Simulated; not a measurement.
## Run report: CH$_{4}$, geometry relaxation

System: CH$_{4}$.
Method: RKS PBE0-D4/def2-TZVP.

Figures and captions count atoms from 1; the log counts them from 0 in places.

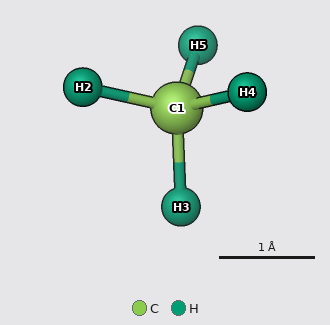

Fig. 1: The starting structure (ball-and-stick view, seen at a tilt; atoms are numbered from 1 in the order of the input). Bond lengths as drawn: C–H 1.09 Å.

## The input
```yaml
crystal:
  periodic: [false, false, false]
  atoms:
    - {symbol: C, position_ang: [-0.051550, 1.709118, 1.303024]}
    - {symbol: H, position_ang: [0.491564, 1.709163, 0.355364]}
    - {symbol: H, position_ang: [-1.123234, 1.655753, 1.114826]}
    - {symbol: H, position_ang: [0.179415, 2.631347, 1.835503]}
    - {symbol: H, position_ang: [0.259526, 0.863495, 1.918504]}
basis:
  gaussian: {orbitals: def2-TZVP}
hamiltonian: {xc: pbe0, dispersion: d4}
relax: {f_tol: 0.005, max_steps: 200}
```

Launched with:
```bash
dft run in.yaml --threads 8 --pin off --events-out ev --progress --plain --max-ram 19148MiB
```

## The program's output
```
Functional definition: PBE0
  name "PBE0"
  cite "Adamo & Barone, J. Chem. Phys. 110, 6158 (1999) doi:10.1063/1.478522"
  cite "Perdew, Burke & Ernzerhof, Phys. Rev. Lett. 77, 3865 (1996) doi:10.1103/PhysRevLett.77.3865"
  parent pbe
  parameter a = 0.25
  parameter kappa = 0.804
  parameter beta = 0.06672455060314922
  exchange = (1 - a)*pbe_x(kappa = kappa, mu = beta*pi^2/3) + a*exact_x
  correlation = pbe_c(beta = beta)
356 factors; their error is unknown
mean field evaluation 1: about -1096.8669 eV, gradient 4.5e1 eV
mean field evaluation 2: about -1096.2128 eV, gradient 4.5e1 eV
mean field evaluation 4: about -1101.3620 eV, gradient 5.5e-2 eV
mean field evaluation 8: about -1101.3549 eV, gradient 5.3e-3 eV
mean field -1101.35492845 eV, -40.4740470954 hartree, gradient 5.9e-5 eV, S^2 0.000000; 0 other end points of the search recorded, 0 dependent functions left out
the calculation of the forces begins
reference -1101.35494837 eV, -40.4740478272 hartree; 5, 5 occupied and 50, 50 virtual orbitals, 356 factors
relax step   1: F+E_penalty+E_count = -1101.37402101 eV  Δ(F+E_penalty+E_count) = +0.000e0 eV  max|allowed force component| = 1.110e-1 eV/Å  Δτ_max = 0.0000 Å  (20 SCF iters, accepted)
these checks for a lower state are left out or cut short: starts, cluster_reference, orbital_swaps, neighbouring_geometries, increment
356 factors; their error is unknown
mean field evaluation 16: about -1101.3562 eV, gradient 2.3e-1 eV
mean field -1101.35628349 eV, -40.4740968920 hartree, gradient 2.2e-5 eV, S^2 0.000000; 0 other end points of the search recorded, 0 dependent functions left out
the calculation of the forces begins
reference -1101.35630339 eV, -40.4740976236 hartree; 5, 5 occupied and 50, 50 virtual orbitals, 356 factors
relax step   2: F+E_penalty+E_count = -1101.37537435 eV  Δ(F+E_penalty+E_count) = -1.353e-3 eV  max|allowed force component| = 4.451e-2 eV/Å  Δτ_max = 0.0068 Å  (23 SCF iters, accepted)
these checks for a lower state are left out or cut short: starts, cluster_reference, orbital_swaps, neighbouring_geometries, increment
356 factors; their error is unknown
mean field -1101.35639240 eV, -40.4741008946 hartree, gradient 2.2e-5 eV, S^2 0.000000; 0 other end points of the search recorded, 0 dependent functions left out
the calculation of the forces begins
reference -1101.35641231 eV, -40.4741016261 hartree; 5, 5 occupied and 50, 50 virtual orbitals, 356 factors
relax step   3: F+E_penalty+E_count = -1101.37548250 eV  Δ(F+E_penalty+E_count) = -1.082e-4 eV  max|allowed force component| = 1.217e-3 eV/Å  Δτ_max = 0.0022 Å  (23 SCF iters, accepted)
356 factors; their error is unknown
mean field evaluation 32: about -1101.3564 eV, gradient 1.6e-3 eV
```

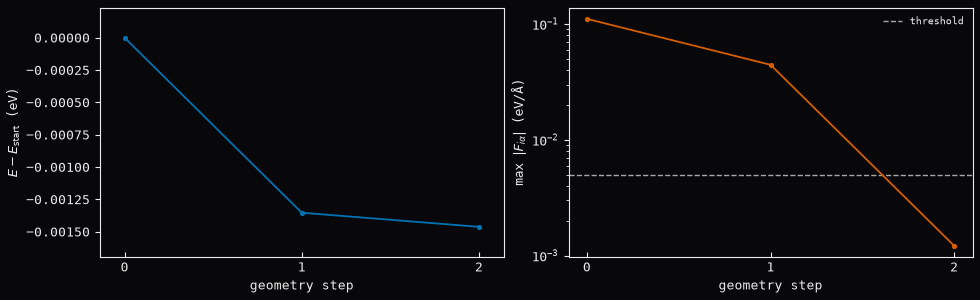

Fig. 2: Progress of the relaxation, step by step (the first geometry is step 0 here and step 1 in the log). Over 2 geometry steps the energy falls by 0.001 eV. Largest force component: 0.11 eV/Å at the start, 0.0012 eV/Å at the end. The largest moves after the best rigid fit, 0.009 Å, are those of H2 and H5. Largest moves by element: H 0.009 Å, C 0.006 Å. (Atoms are counted from 1 in the order of the input.)

```
mean field -1101.35639240 eV, -40.4741008946 hartree, gradient 2.2e-5 eV, S^2 0.000000; 1 other end points of the search recorded, 0 dependent functions left out
the calculation of the forces begins
reference -1101.35641231 eV, -40.4741016261 hartree; 5, 5 occupied and 50, 50 virtual orbitals, 356 factors
Total energy: -1101.37550241 eV, -40.4748031743 hartree
Atom 0 at    -0.048872     1.713760     1.305436 Å, force     0.000271     0.000332     0.000178 eV/Å
Atom 1 at     0.489570     1.700928     0.358238 Å, force     0.000520    -0.000255    -0.001209 eV/Å
Atom 2 at    -1.120161     1.655548     1.115102 Å, force    -0.001100    -0.000128    -0.000210 eV/Å
Atom 3 at     0.175704     2.637262     1.838332 Å, force     0.000067     0.001217     0.000697 eV/Å
Atom 4 at     0.259479     0.861378     1.910113 Å, force     0.000242    -0.001167     0.000544 eV/Å
Dipole moment:     0.000007     0.000006     0.000003 e Å
```

## Trajectory as extended XYZ (Å, eV, eV/Å), 3 frames, from step=1 to step=3
```
5
Properties=species:S:1:pos:R:3:forces:R:3 step=1 energy=-1101.37402
C    -0.0515    1.7091    1.3030    0.1110   0.0681   0.0153
H     0.4916    1.7092    0.3554   -0.0566  -0.0840   0.0749
H    -1.1232    1.6558    1.1148    0.0064  -0.0132  -0.0051
H     0.1794    2.6313    1.8355   -0.0430   0.0322   0.0143
H     0.2595    0.8635    1.9185   -0.0178  -0.0031  -0.0993
5
Properties=species:S:1:pos:R:3:forces:R:3 step=2 energy=-1101.37537
C    -0.0498    1.7124    1.3047    0.0445   0.0367   0.0132
H     0.4901    1.7029    0.3576   -0.0158  -0.0214   0.0177
H    -1.1210    1.6557    1.1150   -0.0069  -0.0051  -0.0027
H     0.1767    2.6360    1.8377   -0.0157  -0.0070  -0.0047
H     0.2597    0.8619    1.9121   -0.0062  -0.0032  -0.0235
5
Properties=species:S:1:pos:R:3:forces:R:3 step=3 energy=-1101.37548
C    -0.0489    1.7138    1.3054    0.0003   0.0003   0.0002
H     0.4896    1.7009    0.3582    0.0005  -0.0003  -0.0012
H    -1.1202    1.6555    1.1151   -0.0011  -0.0001  -0.0002
H     0.1757    2.6373    1.8383    0.0001   0.0012   0.0007
H     0.2595    0.8614    1.9101    0.0002  -0.0012   0.0005
```

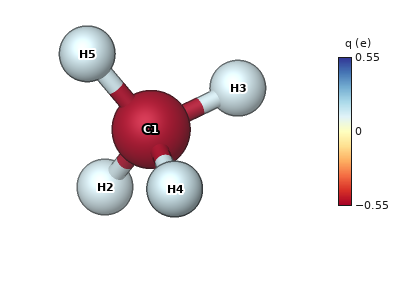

Fig. 3: Mulliken charges, as the colour of each atom (ball-and-stick view, seen at a tilt; atoms are numbered from 1 in the order of the input). By element: C −0.53 and H +0.13 e.

## Key numbers

```csv
quantity,value
outcome,converged
total energy,−1101.3755 eV
mean-field energy,−1101.3564 eV
dispersion energy,−0.0191 eV
SCF solution under orbital rotations,stable
largest force (length of the vector) at the end,0.001 eV/Å
dipole moment,0.00 D
hardware,"8 threads of Intel Xeon, 31 GiB of memory available, shared host"
peak memory,0.69 GiB
```

The PBE0-D4/def2-TZVP relaxation behind this (5 atoms in its input) took 0.5 s (wall time) on 8 threads of Intel Xeon 6975P-C. The machine was shared with other jobs. The program was a development build.
